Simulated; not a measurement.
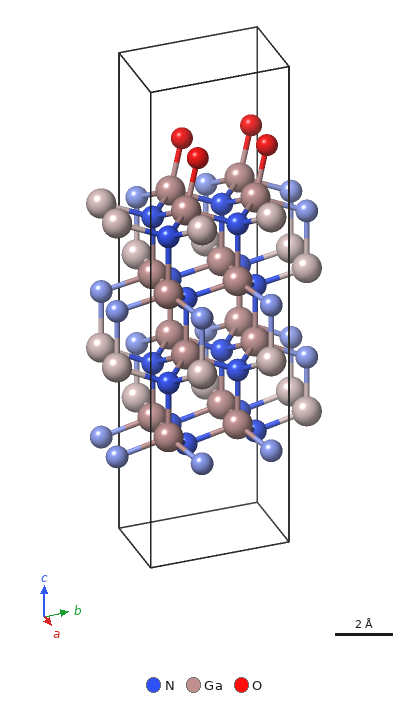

**Figure 1.** The structure as given in the input (ball-and-stick view of the 2 × 2 repeat of the cell, with the vacuum cut short, seen slightly off an axis; neighbours outside the cell are drawn fainter). An atom can appear more than once, as a periodic image. Near neighbours in the periodic cell (some may lie outside the picture): N has 3 Ga at 1.97 Å; Ga has 4 N at 1.94 to 2.09 Å; N has 4 Ga at 1.94 to 2.09 Å; Ga has 3 N at 1.94 Å and 1 O at 1.91 Å; O has 1 Ga at 1.91 Å.

**Run report: Ga$_{4}$N$_{4}$O, geometry relaxation (part 1 of 3)**

Ga$_{4}$N$_{4}$O (slab, 9 atoms in the cell), computed with DFT PBE, scalar-relativistic, plane waves, PAW, PAW set soft_1, spin-polarised.

The structure derives from an entry of the Crystallography Open Database. The input holds or restrains some coordinates. Forces given for the steps count only the free coordinates. Figures and captions count atoms from 1; the log counts them from 0 in places.

The input
```yaml
crystal:
  lattice:
    - [3.2186527232, 0.0, 0.0]
    - [-1.6093263616, 2.7874350242, 0.0]
    - [0.0, 0.0, 24.0281857663]
  atoms:
    - { symbol: "N", position: [0.3333333333, 0.6666666667, 0.1664711618] }
    - { symbol: Ga, position: [0.6666666667, 0.3333333333, 0.1933710318] }
    - { symbol: "N", position: [0.6666666667, 0.3333333333, 0.2755823557] }
    - { symbol: Ga, position: [0.3333333333, 0.6666666667, 0.3024822256] }
    - { symbol: "N", position: [0.3333333333, 0.6666666667, 0.3877397553] }
    - { symbol: Ga, position: [0.6666666667, 0.3333333333, 0.4109598634] }
    - { symbol: "N", position: [0.6666666667, 0.3333333333, 0.4977427181] }
    - { symbol: Ga, position: [0.3333333333, 0.6666666667, 0.5213954099] }
    - { symbol: O, position: [0.3333333333, 0.8333333333, 0.5975930038], spin: 2.0 }
basis:
  ecutwfc: 420
kpoints:
  mp_grid: { grid: [9, 9, 1] }
hamiltonian:
  xc: pbe
  pseudopotentials: { kind: paw, paw: { folder: soft_1 } }
scf:
  occupations: { method: gaussian, width: 0.05 }
output:
  forces: true
  eigenvalues: true
  populations: true
magnetization:
  spin_polarized: true
relax:
  adjacent_minimum: "off"
  f_tol: 0.025
  max_steps: 16
  constraints: [{ sites: [0, 1, 2, 3, 4, 5, 6, 7] }, { sites: [8], fix: xy }]
efield:
  axis: 3
  dipole_correction: true
  ramp_width: 0.04
```

Hardware: 2 threads of Arm Neoverse V1, 24 GiB of memory available, shared host.

Run as:
```bash
dft run input.yaml --threads 2 --pin off --max-ram 6144MiB --backend cpu --events-out ev --progress --plain --runs-dir out
```

Output
```
Engine: dft, aarch64-unknown-linux-gnu
Pseudopotentials: kind: paw
Pseudopotential: N, paw, valence charge 5, recommended cutoff 420 eV (normal), [file]
Pseudopotential: Ga, paw, valence charge 13, recommended cutoff 420 eV (normal), [file]
Pseudopotential: O, paw, valence charge 6, recommended cutoff 420 eV (normal), [file]
Functional definition: PBE
  parameter kappa = 0.804
  parameter beta = 0.06672455060314922
  exchange = pbe_x(kappa = kappa, mu = beta*pi^2/3)
  correlation = pbe_c(beta = beta)
Crystal: 9 atoms, lattice volume = 215.576 Å³
Basis set: ecut = 420 eV, 4317 PW (Γ), exchange–correlation on 48×48×324 points (8 copies of the dense FFT grid, shifted against one another)
Bands: 49, of which v1, the nominal top of the filled ones, is band 39 counted from 1 (38 counted from 0)
Symmetry: 1 space group operations
k-points: 41 of 81 (time reversal used)
Non-local potential: N, projectors of the file, l = 0: 2, l = 1: 2, l = 2: 1
Non-local potential: Ga, projectors of the file, l = 0: 2, l = 1: 2, l = 2: 3, l = 3: 1
Non-local potential: O, projectors of the file, l = 0: 2, l = 1: 2, l = 2: 1
PAW form: soft (Blöchl's): semilocal exchange-correlation on the pseudo side does not see the compensation charge
PAW one-centre angular grid: N, 110 points (default); XC on 64 Gauss nodes
PAW one-centre angular grid: Ga, 590 points (default); XC on 64 Gauss nodes
PAW one-centre angular grid: O, 110 points (default); XC on 64 Gauss nodes
Initial density: superposition of atomic densities (neutral atoms: chi_scale 0, normalization atom)
Starting moments: Σ|m| = 2 μB on 1 of 9 sites
Initial wavefunctions: pseudopotential atomic-orbital guess
Functional: x = pbe(κ = 0.804, μ = 0.2195149727645171), c = pbe(β = 0.06672455060314922)
SCF iter   1: F=—  HF=-17240.584012 eV  |F-HF|=—  |Δ(HF+E_count)|=         —  Δρ=5.99e-2 (↑5.57e-2 ↓5.99e-2)  dr2=5.47e1  dr2_m=3.49e-1  M=2.000 μB ∫|m|=2.061 μB  β_m=1.00  ethr=3.10e-3  p=-0.000 e·Å  D=-3.08e-7 V/Å  ΔV_dip=0.00 eV  dr2_dipole=1.99e1  V_vac-E_F(+/−)=9.51/9.51 eV  ⟨swp⟩=7.3  Hψ=17181  notcnv=0  defer=19
efield: sawtooth ramp at fractional position 0.8620 (placed from the atoms, in the widest stretch of the axis that holds none; the zero of the levels goes with the place), width 0.0400; the density the first Hamiltonian is built on has a dipole p = -0.000 e·Å; the dipole correction subtracts the counter field D = -3.08e-7 V/Å, which shifts the + side's vacuum level by +0.00 eV against the − side's; the planar-averaged density in the ramp window peaks in size at 7.2e-7 e/Å³
preconditioner: auto → Resta (q_TF=auto, 2.303 Å⁻¹)  ε∞=3.2  [insulator: Δε(μ)=0.146 eV  Ē_g=15.180 eV  σ=0.050 eV  W_gap=0.96  n_scr=34 (ndim 8)  ℏωp=22.3 eV  f_vac=0.469  D(μ)=0.14/eV (n_scr^D=2)  ε∞_Penn≈3.2  vacuum switching on, ρ_ref=1.7e-2 e/Å³]
spin=Collinear: Resta preconditioning applied to the charge; magnetization (m = ρ↑ − ρ↓) channel mixes plain (no charge-response kernel on spin).
SCF iter   2: F=—  HF=-17262.631042 eV  |F-HF|=—  |Δ(HF+E_count)|=    2.20e1  Δρ=1.11e-1 (↑6.69e-2 ↓1.11e-1)  dr2=1.03e3  dr2_m=3.43e0  M=0.271 μB ∫|m|=0.412 μB  β_m=0.30  ethr=3.10e-3  p=0.685 e·Å  D=5.75e-1 V/Å  ΔV_dip=-13.82 eV  dr2_dipole=8.63e2  V_vac-E_F(+/−)=-1.21/12.61 eV  ⟨swp⟩=8.8  Hψ=12944  notcnv=0  defer=273  κ⁻¹=1.0e0(r=1)
preconditioner: auto → LDOS  [metal: Δε(μ)=0.014 eV  Ē_g=15.184 eV  σ=0.050 eV  W_gap=0.16  n_scr=34 (ndim 8)  ℏωp=22.3 eV  f_vac=0.471  D(μ)=3.20/eV (n_scr^D=12)]
spin=Collinear: LDOS preconditioning applied to the charge; magnetization (m = ρ↑ − ρ↓) channel mixes plain (no charge-response kernel on spin).
SCF iter   3: F=—  HF=-17235.960112 eV  |F-HF|=—  |Δ(HF+E_count)|=    2.67e1  Δρ=6.94e-2 (↑3.23e-2 ↓6.94e-2)  dr2=1.02e2  dr2_m=1.48e0  M=0.003 μB ∫|m|=0.288 μB  β_m=0.30  ethr=3.10e-3  p=0.073 e·Å  D=6.14e-2 V/Å  ΔV_dip=-1.48 eV  dr2_dipole=7.53e1  V_vac-E_F(+/−)=8.07/9.54 eV  ⟨swp⟩=5.4  Hψ=10386  notcnv=0  defer=225  κ⁻¹=3.1e-3(r=2)
SCF iter   4: F=—  HF=-17235.353947 eV  |F-HF|=—  |Δ(HF+E_count)|=   6.06e-1  Δρ=4.88e-2 (↑2.56e-2 ↓4.88e-2)  dr2=3.65e1  dr2_m=8.25e-1  M=1.980 μB ∫|m|=2.002 μB  β_m=1.00  ethr=3.10e-3  p=-0.052 e·Å  D=-4.33e-2 V/Å  ΔV_dip=1.04 eV  dr2_dipole=2.22e1  V_vac-E_F(+/−)=8.62/7.57 eV  ⟨swp⟩=3.6  Hψ=8864  notcnv=0  defer=281  κ⁻¹=1.1e-3(r=3)
SCF iter   5: F=—  HF=-17235.104307 eV  |F-HF|=—  |Δ(HF+E_count)|=   2.50e-1  Δρ=2.70e-2 (↑2.38e-2 ↓2.70e-2)  dr2=3.28e1  dr2_m=8.79e-3  M=2.000 μB ∫|m|=2.046 μB  β_m=1.00  ethr=3.10e-3  p=-0.109 e·Å  D=-9.16e-2 V/Å  ΔV_dip=2.20 eV  dr2_dipole=2.29e1  V_vac-E_F(+/−)=8.12/5.91 eV  ⟨swp⟩=2.6  Hψ=6960  notcnv=0  defer=338  κ⁻¹=9.9e-5(r=4)
SCF iter   6: F=—  HF=-17234.296848 eV  |F-HF|=—  |Δ(HF+E_count)|=   8.07e-1  Δρ=2.02e-2 (↑1.97e-2 ↓2.02e-2)  dr2=2.79e1  dr2_m=2.31e-3  M=2.000 μB ∫|m|=2.049 μB  β_m=1.20  ethr=3.10e-3  p=-0.107 e·Å  D=-8.99e-2 V/Å  ΔV_dip=2.16 eV  dr2_dipole=2.08e1  V_vac-E_F(+/−)=8.38/6.22 eV  ⟨swp⟩=2.3  Hψ=4911  notcnv=0  defer=332
Mixer restart at iter 6: flushing history
spin-set hold released at iteration 6 (site moments contracting): the magnetisation degrees of freedom join the quasi-Newton model from the next iteration; the mixer history was flushed
SCF iter   7: F=—  HF=-17262.627283 eV  |F-HF|=—  |Δ(HF+E_count)|=    2.83e1  Δρ=1.04e-1 (↑7.26e-2 ↓1.04e-1)  dr2=1.19e3  dr2_m=3.03e0  M=0.176 μB ∫|m|=0.355 μB  β_m=0.10  ethr=3.10e-3  p=0.598 e·Å  D=5.02e-1 V/Å  ΔV_dip=-12.06 eV  dr2_dipole=8.07e2  V_vac-E_F(+/−)=0.53/12.59 eV  ⟨swp⟩=7.0  Hψ=11379  notcnv=0  defer=376  recentre
density mixer auto → msr1: a metal under ldos (density of states about μ 0.70 of a free-electron gas's, 34 screened modes)
SCF iter   8: F=—  HF=-17233.442173 eV  |F-HF|=—  |Δ(HF+E_count)|=    2.92e1  Δρ=1.69e-2 (↑1.69e-2 ↓1.62e-2)  dr2=2.00e1  dr2_m=4.26e-3  M=1.942 μB ∫|m|=1.994 μB  β_m=0.11  ethr=3.10e-3  p=-0.049 e·Å  D=-4.14e-2 V/Å  ΔV_dip=0.99 eV  dr2_dipole=1.50e1  V_vac-E_F(+/−)=8.24/7.25 eV  ⟨swp⟩=4.5  Hψ=9266  notcnv=0  defer=300
SCF iter   9: F=—  HF=-17233.442952 eV  |F-HF|=—  |Δ(HF+E_count)|=   7.79e-4  Δρ=4.37e-2 (↑1.80e-2 ↓4.37e-2)  dr2=3.65e1  dr2_m=1.41e0  M=0.562 μB ∫|m|=0.767 μB  β_m=0.59  ethr=3.10e-3  p=0.031 e·Å  D=2.60e-2 V/Å  ΔV_dip=-0.62 eV  dr2_dipole=2.86e1  V_vac-E_F(+/−)=7.18/7.80 eV  ⟨swp⟩=3.3  Hψ=5379  notcnv=0  defer=234
SCF iter  10: F=—  HF=-17233.648002 eV  |F-HF|=—  |Δ(HF+E_count)|=   2.05e-1  Δρ=4.50e-2 (↑1.42e-2 ↓4.50e-2)  dr2=5.10e1  dr2_m=1.06e0  M=0.504 μB ∫|m|=0.710 μB  β_m=0.90  ethr=3.10e-3  p=0.001 e·Å  D=4.84e-4 V/Å  ΔV_dip=-0.01 eV  dr2_dipole=3.95e1  V_vac-E_F(+/−)=7.74/7.75 eV  ⟨swp⟩=1.5  Hψ=4792  notcnv=0  defer=186
SCF iter  11: F=—  HF=-17233.401400 eV  |F-HF|=—  |Δ(HF+E_count)|=   2.47e-1  Δρ=1.05e-2 (↑7.05e-3 ↓1.05e-2)  dr2=8.13e-1  dr2_m=1.31e-1  M=1.802 μB ∫|m|=1.874 μB  β_m=0.95  ethr=3.10e-3  p=-0.053 e·Å  D=-4.45e-2 V/Å  ΔV_dip=1.07 eV  dr2_dipole=6.08e-1  V_vac-E_F(+/−)=8.49/7.42 eV  ⟨swp⟩=3.3  Hψ=4821  notcnv=0  defer=194
SCF iter  12: F=—  HF=-17233.580499 eV  |F-HF|=—  |Δ(HF+E_count)|=   1.79e-1  Δρ=1.77e-2 (↑3.89e-3 ↓1.77e-2)  dr2=5.72e0  dr2_m=1.69e-1  M=1.993 μB ∫|m|=2.100 μB  β_m=0.52  ethr=1.04e-3  p=-0.063 e·Å  D=-5.29e-2 V/Å  ΔV_dip=1.27 eV  dr2_dipole=4.45e0  V_vac-E_F(+/−)=8.48/7.21 eV  ⟨swp⟩=2.3  Hψ=5862  notcnv=0  defer=238  recentre
SCF iter  13: F=—  HF=-17233.459293 eV  |F-HF|=—  |Δ(HF+E_count)|=   1.21e-1  Δρ=3.91e-3 (↑3.58e-3 ↓3.91e-3)  dr2=1.12e-1  dr2_m=1.94e-2  M=1.965 μB ∫|m|=2.040 μB  β_m=0.87  ethr=1.04e-3  p=-0.085 e·Å  D=-7.11e-2 V/Å  ΔV_dip=1.71 eV  dr2_dipole=6.96e-2  V_vac-E_F(+/−)=8.75/7.04 eV  ⟨swp⟩=2.7  Hψ=4432  notcnv=0  defer=241
SCF iter  14: F=—  HF=-17233.485848 eV  |F-HF|=—  |Δ(HF+E_count)|=   2.66e-2  Δρ=2.02e-3 (↑8.79e-4 ↓2.02e-3)  dr2=6.69e-2  dr2_m=2.74e-3  M=2.000 μB ∫|m|=2.110 μB  β_m=0.82  ethr=1.43e-4  p=-0.104 e·Å  D=-8.75e-2 V/Å  ΔV_dip=2.10 eV  dr2_dipole=4.34e-2  V_vac-E_F(+/−)=8.86/6.76 eV  ⟨swp⟩=2.3  Hψ=7449  notcnv=0  defer=308
SCF iter  15: F=—  HF=-17233.488211 eV  |F-HF|=—  |Δ(HF+E_count)|=   2.36e-3  Δρ=2.67e-3 (↑8.80e-4 ↓2.67e-3)  dr2=7.59e-2  dr2_m=3.62e-3  M=2.000 μB ∫|m|=2.119 μB  β_m=0.85  ethr=8.57e-5  p=-0.103 e·Å  D=-8.63e-2 V/Å  ΔV_dip=2.07 eV  dr2_dipole=5.78e-2  V_vac-E_F(+/−)=8.77/6.70 eV  ⟨swp⟩=1.8  Hψ=4228  notcnv=0  defer=307
SCF iter  16: F=—  HF=-17233.491151 eV  |F-HF|=—  |Δ(HF+E_count)|=   2.94e-3  Δρ=2.74e-3 (↑1.18e-3 ↓2.74e-3)  dr2=1.65e-1  dr2_m=3.48e-3  M=2.000 μB ∫|m|=2.120 μB  β_m=0.77  ethr=8.57e-5  p=-0.106 e·Å  D=-8.92e-2 V/Å  ΔV_dip=2.14 eV  dr2_dipole=1.26e-1  V_vac-E_F(+/−)=8.75/6.61 eV  ⟨swp⟩=2.1  Hψ=6126  notcnv=0  defer=306
SCF iter  17: F=—  HF=-17233.483017 eV  |F-HF|=—  |Δ(HF+E_count)|=   8.13e-3  Δρ=2.36e-3 (↑1.93e-3 ↓2.36e-3)  dr2=1.56e-1  dr2_m=4.57e-3  M=2.000 μB ∫|m|=2.129 μB  β_m=0.71  ethr=8.57e-5  p=-0.116 e·Å  D=-9.76e-2 V/Å  ΔV_dip=2.34 eV  dr2_dipole=1.18e-1  V_vac-E_F(+/−)=8.76/6.41 eV  ⟨swp⟩=2.2  Hψ=6604  notcnv=0  defer=307
SCF iter  18: F=—  HF=-17233.485289 eV  |F-HF|=—  |Δ(HF+E_count)|=   2.27e-3  Δρ=1.45e-3 (↑1.45e-3 ↓1.16e-3)  dr2=3.19e-2  dr2_m=2.35e-3  M=2.000 μB ∫|m|=2.124 μB  β_m=0.78  ethr=8.57e-5  p=-0.114 e·Å  D=-9.58e-2 V/Å  ΔV_dip=2.30 eV  dr2_dipole=2.41e-2  V_vac-E_F(+/−)=8.78/6.48 eV  ⟨swp⟩=1.3  Hψ=4076  notcnv=0  defer=305
SCF iter  19: F=—  HF=-17233.488961 eV  |F-HF|=—  |Δ(HF+E_count)|=   3.67e-3  Δρ=1.28e-3 (↑3.34e-4 ↓1.28e-3)  dr2=3.96e-2  dr2_m=8.27e-4  M=2.000 μB ∫|m|=2.111 μB  β_m=0.87  ethr=4.09e-5  p=-0.109 e·Å  D=-9.15e-2 V/Å  ΔV_dip=2.20 eV  dr2_dipole=2.92e-2  V_vac-E_F(+/−)=8.81/6.62 eV  ⟨swp⟩=2.1  Hψ=6133  notcnv=0  defer=306
SCF iter  20: F=—  HF=-17233.488559 eV  |F-HF|=—  |Δ(HF+E_count)|=   4.02e-4  Δρ=6.63e-4 (↑2.79e-4 ↓6.63e-4)  dr2=1.16e-2  dr2_m=2.32e-4  M=2.000 μB ∫|m|=2.110 μB  β_m=0.85  ethr=4.09e-5  p=-0.109 e·Å  D=-9.15e-2 V/Å  ΔV_dip=2.20 eV  dr2_dipole=8.58e-3  V_vac-E_F(+/−)=8.80/6.61 eV  ⟨swp⟩=1.0  Hψ=3879  notcnv=0  defer=305
SCF iter  21: F=—  HF=-17233.488511 eV  |F-HF|=—  |Δ(HF+E_count)|=   4.86e-5  Δρ=1.98e-4 (↑1.04e-4 ↓1.98e-4)  dr2=5.07e-4  dr2_m=2.06e-5  M=2.000 μB ∫|m|=2.112 μB  β_m=0.81  ethr=1.49e-5  p=-0.109 e·Å  D=-9.14e-2 V/Å  ΔV_dip=2.20 eV  dr2_dipole=2.37e-4  V_vac-E_F(+/−)=8.79/6.59 eV  ⟨swp⟩=1.2  Hψ=3887  notcnv=0  defer=305
SCF iter  22: F=—  HF=-17233.488488 eV  |F-HF|=—  |Δ(HF+E_count)|=   2.28e-5  Δρ=1.10e-4 (↑7.73e-5 ↓1.10e-4)  dr2=1.04e-4  dr2_m=8.20e-6  M=2.000 μB ∫|m|=2.112 μB  β_m=0.78  ethr=6.50e-7  p=-0.109 e·Å  D=-9.14e-2 V/Å  ΔV_dip=2.20 eV  dr2_dipole=2.05e-5  V_vac-E_F(+/−)=8.78/6.59 eV  ⟨swp⟩=2.0  Hψ=6562  notcnv=0  defer=305
SCF iter  23: F=—  HF=-17233.488502 eV  |F-HF|=—  |Δ(HF+E_count)|=   1.39e-5  Δρ=7.37e-5 (↑3.36e-5 ↓7.37e-5)  dr2=1.08e-4  dr2_m=1.98e-6  M=2.000 μB ∫|m|=2.112 μB  β_m=0.70  ethr=1.34e-7  p=-0.109 e·Å  D=-9.13e-2 V/Å  ΔV_dip=2.19 eV  dr2_dipole=8.02e-5  V_vac-E_F(+/−)=8.78/6.59 eV  ⟨swp⟩=2.0  Hψ=6958  notcnv=0  defer=305
SCF iter  24: F=-17233.488495 eV  HF=-17233.488500 eV  |F-HF|=4.98e-6  |Δ(HF+E_count)|=   1.38e-6  Δρ=2.55e-5 (↑2.12e-5 ↓2.55e-5)  dr2=4.57e-6  dr2_m=2.06e-7  M=2.000 μB ∫|m|=2.112 μB  ethr=2.00e-8  p=-0.109 e·Å  D=-9.12e-2 V/Å  ΔV_dip=2.19 eV  dr2_dipole=1.61e-6  V_vac-E_F(+/−)=8.78/6.59 eV  ⟨swp⟩=16.0  Hψ=23307  notcnv=0
SCF 1 converged in 24 iterations: F = -17233.488495 eV  dr2 = 4.57e-6
  greatest PAW one-centre occupation: 0.996 electrons in one spin orbital (limit 2), on the Ga atom at site 1 (counted from 0), in its partial waves of l = 2
relax step   1: F+E_penalty+E_count = -17233.48849545 eV  Δ(F+E_penalty+E_count) = +0.000e0 eV  max|allowed force component| = 1.625e-1 eV/Å  Δτ_max = 0.0000 Å  (24 SCF iters, dr2 threshold 1.56e-5 eV, accepted)
Initial density: handed on by an earlier stage of this run
Starting moments: Σ|m| = 2 μB on 1 of 9 sites; this step starts from the density that it was given
Initial wavefunctions: those handed on with the density
iter 1 solved again at ethr=1.33e-5 eV; its pass at ethr=3.10e-3 eV (dr2=1.04e-2 eV) is discarded
```
